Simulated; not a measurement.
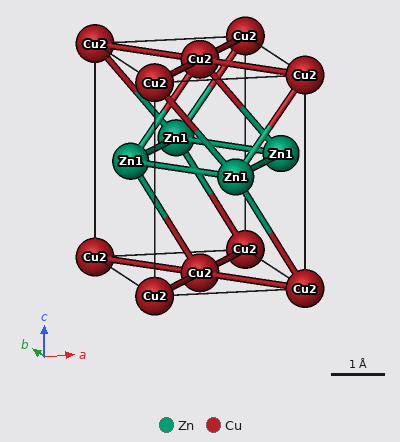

Figure 1. The input geometry (ball-and-stick view of the cell 2 times as large as that of the calculation, set on its symmetry axes, seen slightly off an axis; atoms are numbered from 1 in the order of the input).

## ZnCu: single-point calculation

System: ZnCu (2 atoms in the cell).
Method: DFT LDA, scalar-relativistic, plane waves, PAW, no spin polarisation.

The structure derives from a Materials Project entry. It belongs to a series of runs on one base structure; here: all Zn atoms moved -0.200 Å, as atom 1 towards its neighbour atom 2 (Cu) at 2.550 A. Figures and captions count atoms from 1; the log counts them from 0 in places.

What the program printed
```
Engine: dft, aarch64-unknown-linux-gnu
Pseudopotentials: kind: paw
Pseudopotential: Zn, paw, valence charge 12, recommended cutoff 420 eV (normal), Zn.paw
Pseudopotential: Cu, paw, valence charge 19, recommended cutoff 420 eV (normal), Cu.paw
Functional definition: SPW92
  exchange = slater_x
  correlation = pw_c
Crystal: 2 atoms, lattice volume = 26.141 Å³
Basis set: ecut = 420 eV, 507 PW (Γ)
Bands: 20, of which v1, the nominal top of the filled ones, is band 16 counted from 1 (15 counted from 0)
Symmetry: 2 space group operations
Space group: Cm (ITA 8), of the structure as read, at distance tolerance 3.0e-5 Å
k-points: 1272 of 4800 (time reversal used)
Non-local potential: Zn, projectors of the file, l = 0: 2, l = 1: 2, l = 2: 3, l = 3: 1
Non-local potential: Cu, projectors of the file, l = 0: 3, l = 1: 2, l = 2: 3, l = 3: 1
PAW form: soft (Blöchl's): semilocal exchange-correlation on the pseudo side does not see the compensation charge
PAW frozen core: Zn, regenerated for the run's functional, and the local potential with it (the file was generated under x = pbe(κ = 0.804, μ = 0.2195149727645171), c = pbe(β = 0.06672455060314922))
PAW frozen core: Cu, regenerated for the run's functional, and the local potential with it (the file was generated under x = pbe(κ = 0.804, μ = 0.2195149727645171), c = pbe(β = 0.06672455060314922))
PAW one-centre angular grid: Zn, 590 points (default); XC on 64 Gauss nodes
PAW one-centre angular grid: Cu, 590 points (default); XC on 64 Gauss nodes
Initial density: superposition of atomic densities (neutral atoms: chi_scale 0, normalization atom), corrected by the library's trained network
Initial wavefunctions: pseudopotential atomic-orbital guess
Functional: x = slater, c = lda
SCF iter   1: F=—  HF=-9801.927825 eV  |F-HF|=—  |Δ(HF+E_count)|=         —  Δρ=1.54e-2  dr2=2.71e-2  ethr=1.77e-3  ⟨swp⟩=5.0  Hψ=108096  notcnv=0
preconditioner: auto → none  [metal: Δε(μ)=0.002 eV  Ē_g=12.578 eV  σ=0.150 eV  W_gap=0.01  n_scr=6 (ndim 8)  ℏωp=34.8 eV  f_vac=0.000  D(μ)=0.58/eV (n_scr^D=2)  sad-step TF]
SCF iter   2: F=—  HF=-9801.922023 eV  |F-HF|=—  |Δ(HF+E_count)|=   5.80e-3  Δρ=2.85e-3  dr2=7.81e-4  ethr=8.73e-5  ⟨swp⟩=2.1  Hψ=46075  notcnv=0  defer=15
SCF iter   3: F=—  HF=-9801.921910 eV  |F-HF|=—  |Δ(HF+E_count)|=   1.14e-4  Δρ=1.60e-3  dr2=2.28e-4  ethr=2.52e-6  ⟨swp⟩=1.9  Hψ=37935  notcnv=0  defer=15
SCF iter   4: F=—  HF=-9801.921887 eV  |F-HF|=—  |Δ(HF+E_count)|=   2.29e-5  Δρ=1.28e-4  dr2=5.44e-6  ethr=7.34e-7  ⟨swp⟩=1.0  Hψ=25016  notcnv=0  defer=15
SCF iter   5: F=—  HF=-9801.921879 eV  |F-HF|=—  |Δ(HF+E_count)|=   8.15e-6  Δρ=4.12e-5  dr2=2.80e-7  ethr=1.75e-8  ⟨swp⟩=2.0  Hψ=39662  notcnv=0  defer=15
SCF iter   6: F=-9801.921878 eV  HF=-9801.921879 eV  |F-HF|=1.06e-7  |Δ(HF+E_count)|=   4.29e-9  Δρ=2.00e-5  dr2=5.96e-8  ethr=3.23e-10  ⟨swp⟩=6.6  Hψ=121285  notcnv=0
SCF 1 converged in 6 iterations: F = -9801.921878 eV  dr2 = 5.96e-8
  greatest PAW one-centre occupation: 1.000 electrons in one spin orbital (limit 2), on the Cu atom at site 1 (counted from 0), in its partial waves of l = 0
SCF converged after 6 iterations
Free energy (F): -9801.921878 eV
Harris-Foulkes:  -9801.921879 eV  (|F-HF|=1.06e-7)
Internal energy: -9801.915293 eV  (E = F + TS)
E sigma→0 (E₀):  -9801.918586 eV
Entropy (-TS):   -0.006585 eV (-3.293 meV/atom)
Fermi energy:    13.667098 eV
--- Per-component energies (eV) ---
  E_band       = -339.140661
  E_kinetic    = 432.406444
  E_local      = -5953.773357  (includes V_loc(G=0)·N_el)
  E_nonlocal   = 1008.648574
  E_hartree    = 2595.314507
  E_xc         = -225.352296
  E_vxc        = -169.947422  (∫ρ·V_xc dr)
  E_paw        = -3347.536073  (= ΣΔE_a)
  E_vpaw       = -847.097821  (= ΣTr[D̂ρ^β])
  E_aug_tail   = -0.000146  (compensation charges beyond the density's cutoff)
  E_ewald      = -4313.629747
  E_core_change = 2.006801  (= ΣΔE_core)
  E_smearing   = -0.006585  (= −TS)
  E_closure    = -0.000000  (closes the sum)
  Σ components = -9801.921878   (vs F -9801.921878, Δ=0.00e0)
--- Forces (eV/Å), atoms counted from 1 ---
  atom   1  Zn    -0.35556714     0.00000000    -0.81850237
  atom   2  Cu     0.35554396     0.00000000     0.81851173
  max |Σ_I F_I| component: 2.32e-5 eV/Å
--- Stress (GPa, compression-positive) ---
       -7.916475       0.000000       2.313161
        0.000000     -11.596742       0.000000
        2.313162       0.000000      -8.276430
  P = ⅓ Tr σ = -9.2632 GPa (-92.632 kbar)
--- Band table (eV; the first three rows and the last of 1272) ---
  k-point 0: bands = ["-98.3311", "-56.2081", "-56.1125", "-56.0704", "3.3602", "5.5315", "5.6733", "6.3423", "6.3878", "6.5858", "9.5375", "10.1178", "11.1127", "11.1334", "11.2418", "12.1138", "15.6645", "27.6009", "28.5424", "31.6618"]
  k-point 1: bands = ["-98.3311", "-56.2081", "-56.1125", "-56.0704", "3.4184", "5.5384", "5.6740", "6.3460", "6.3895", "6.5854", "9.4638", "10.1168", "11.1003", "11.1302", "11.2410", "11.7125", "16.2547", "27.6877", "28.6102", "31.6892"]
  k-point 2: bands = ["-98.3311", "-56.2081", "-56.1124", "-56.0704", "3.5894", "5.5605", "5.6761", "6.3560", "6.3942", "6.5841", "9.1827", "10.1140", "10.9629", "11.1017", "11.1466", "11.2387", "17.5716", "27.9436", "28.8115", "31.7704"]
  k-point 1271: bands = ["-98.3234", "-56.2001", "-56.1386", "-56.1330", "5.3949", "5.7344", "6.1267", "6.4341", "6.9020", "9.3222", "9.3931", "10.4944", "10.8512", "11.7950", "14.6155", "15.1819", "15.7488", "17.1493", "21.8004", "23.4680"]
```

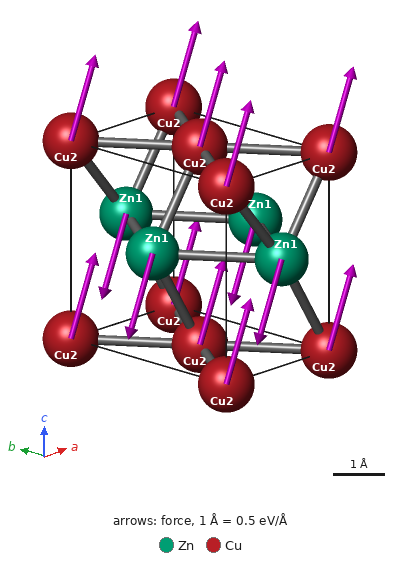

Figure 2. Forces on the atoms as pink arrows (ball-and-stick view of the cell 2 times as large as that of the calculation, set on its symmetry axes, seen at an oblique angle; atoms are numbered from 1 in the order of the input). The largest act on Zn1 (0.89 eV/Å); Cu2 (0.89 eV/Å). The geometry is not a stationary point of this energy.

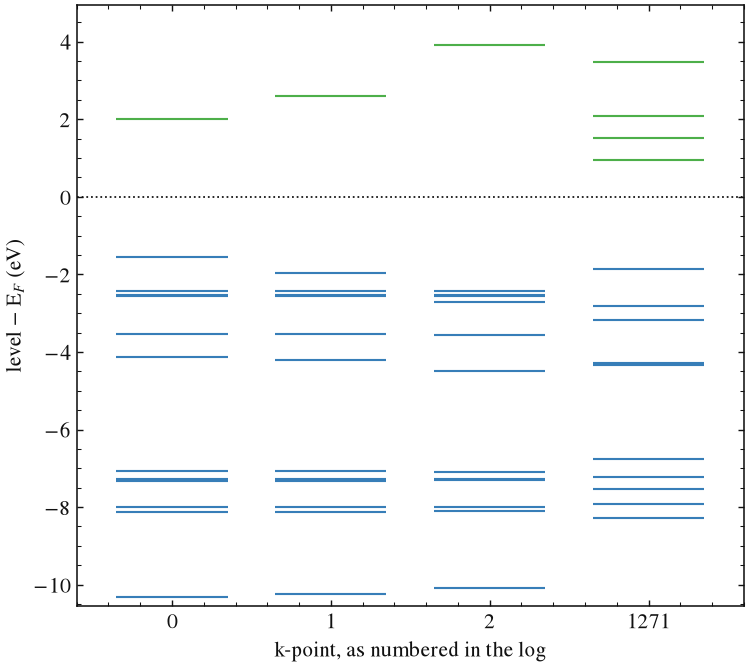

Figure 3. Kohn–Sham levels near the Fermi level (dotted) at the few k-points that the log prints; levels within 0.02 eV of each other stand side by side. The system is metallic on the full mesh.

This output came from the following input.

Input
```yaml
crystal:
  lattice:
    - [1.488039, -2.121279, 0.0]
    - [1.488039, 2.121279, 0.0]
    - [0.0, 0.0, 4.140746]
  atoms:
    - { symbol: Zn, position: [0.5392211018, 0.5392211018, 0.5392211018] }
    - { symbol: Cu, position: [0.0, 0.0, 0.0] }
basis:
  ecutwfc: 420
kpoints:
  mp_grid: { grid: [20, 20, 12] }
hamiltonian:
  xc: lda
scf:
  occupations: { method: gaussian, width: 0.15 }
output:
  forces: true
  stress: true
  eigenvalues: true
```

Key numbers

| quantity | value |
| --- | --- |
| outcome | converged |
| space group (tolerance 0.01 Å) | Cm (8) |
| electrons treated | 31 |
| free energy | −9801.9219 eV |
| Fermi energy | 13.667 eV |
| gap on the k-point mesh | none (metallic) |
| pressure | −9.26 GPa |
| largest force (length of the vector) | 0.892 eV/Å |
| hardware | 1 thread of an Arm (aarch64) CPU, shared host |
| wall time | 57 s |
| peak memory | 0.91 GiB |

Notes

The cell is under a tension of 9.3 GPa at this level, so it is not at its equilibrium volume.
